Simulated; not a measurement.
# Al9O: the cost of one run

Computed with an electronic-structure code (DFT PBE, scalar-relativistic, plane waves, PAW, unless a step's input says otherwise).

14 further runs of the same task are left out: 1 that didn't finish, 13 set aside as unsound or not needed.

## (1) The system as given

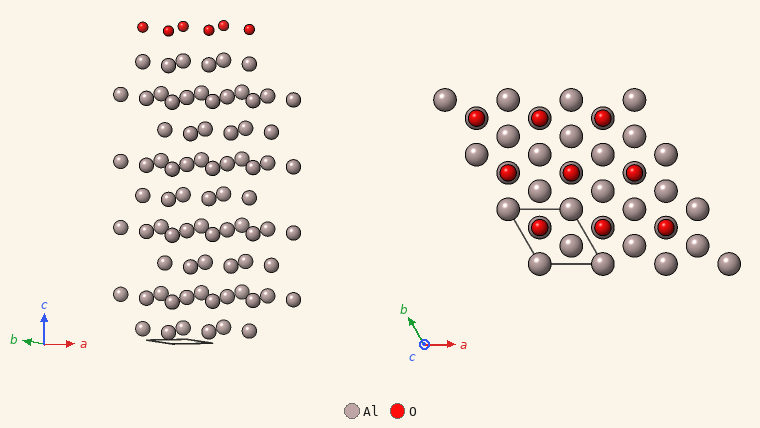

The starting structure, seen from the side (left, normal up) and from above (right) (aluminium light grey, oxygen red; 3×3 surface cells (two deep in side views), with atoms on the cell's edges repeated; the outline under the slab is one cell, and the vacuum is left out).

Structure file:

```
Al O
1.0
     2.85354    0.00000    0.00000
    -1.42677    2.47124    0.00000
     0.00000    0.00000   35.76056
Al O
9 1
Direct
  0.33333 0.66667 0.11186
  0.00000 0.00000 0.17744
  0.66667 0.33333 0.24303
  0.00000 0.00000 0.30861
  0.33333 0.66667 0.37363
  0.00000 0.00000 0.43861
  0.66667 0.33333 0.50473
  0.00000 0.00000 0.57013
  0.33333 0.66667 0.63647
  0.33333 0.66667 0.70442
```

This is the geometry of the first run shown, built on a cell relaxed beforehand with the same method.

## (2) What is varied

Atoms count from 1 in the order of the input.

O is moved along a line over the surface and along the normal, above a rigid substrate.

The axes are (1) position of O10 along the long diagonal of the hexagonal surface cell, from above Al9: 9 values from 0.00 to 4.39 Å, periodic; (2) height of O10 above the plane of Al9: 8 values from 0.45 to 3.63 Å.

Nothing else is relaxed. Points are written as (first, second).

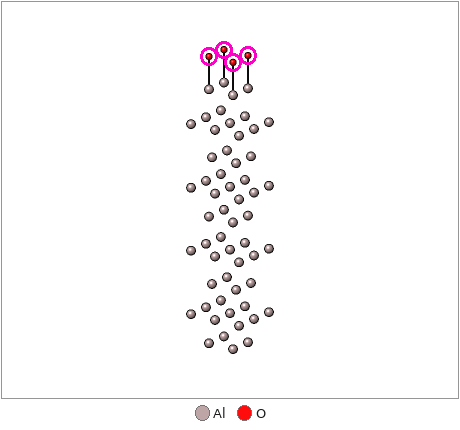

The geometry at (0.00 Å, 2.43 Å). Rings mark the moved atoms.

## (3) Grid point (0.00 Å, 2.43 Å)

A dipole layer in the vacuum cancels the field that periodic copies would set up if the slab's two faces differ.

Input file input.yaml:

```yaml
crystal:
  lattice:
    - [2.8535431553, 0.0, 0.0]
    - [-1.4267715776, 2.4712408633, 0.0]
    - [0.0, 0.0, 35.7605581613]
  atoms:
    - { symbol: Al, position: [0.3333333333, 0.6666666667, 0.1118550774] }
    - { symbol: Al, position: [0.0, 0.0, 0.1774403133] }
    - { symbol: Al, position: [0.6666666667, 0.3333333333, 0.2430255492] }
    - { symbol: Al, position: [0.0, 0.0, 0.3086107852] }
    - { symbol: Al, position: [0.3333333333, 0.6666666667, 0.3736276285] }
    - { symbol: Al, position: [0.0, 0.0, 0.4386134276] }
    - { symbol: Al, position: [0.6666666667, 0.3333333333, 0.5047341701] }
    - { symbol: Al, position: [0.0, 0.0, 0.5701287275] }
    - { symbol: Al, position: [0.3333333333, 0.6666666667, 0.6364709985] }
    - { symbol: O, position: [0.3333333333, 0.6666666667, 0.704422958], spin: 2.0 }
basis:
  ecutwfc: 420
kpoints:
  mp_grid: { grid: [9, 9, 1] }
hamiltonian:
  xc: pbe
  pseudopotentials: { kind: paw, paw: { folder: soft_1 } }
scf:
  occupations: { method: gaussian, width: 0.1 }
output:
  forces: true
  eigenvalues: true
  populations: true
magnetization:
  spin_polarized: true
efield:
  axis: 3
  dipole_correction: true
  ramp_width: 0.04
```

Command:

```
dft run input.yaml --threads 1 --pin off --max-ram 3072MiB --backend cpu --events-out ev --progress --plain --runs-dir out
```

What time and memory should one allow on 1 thread of Arm Neoverse N1, shared host?

About 73 s, with a peak of 0.45 GiB.
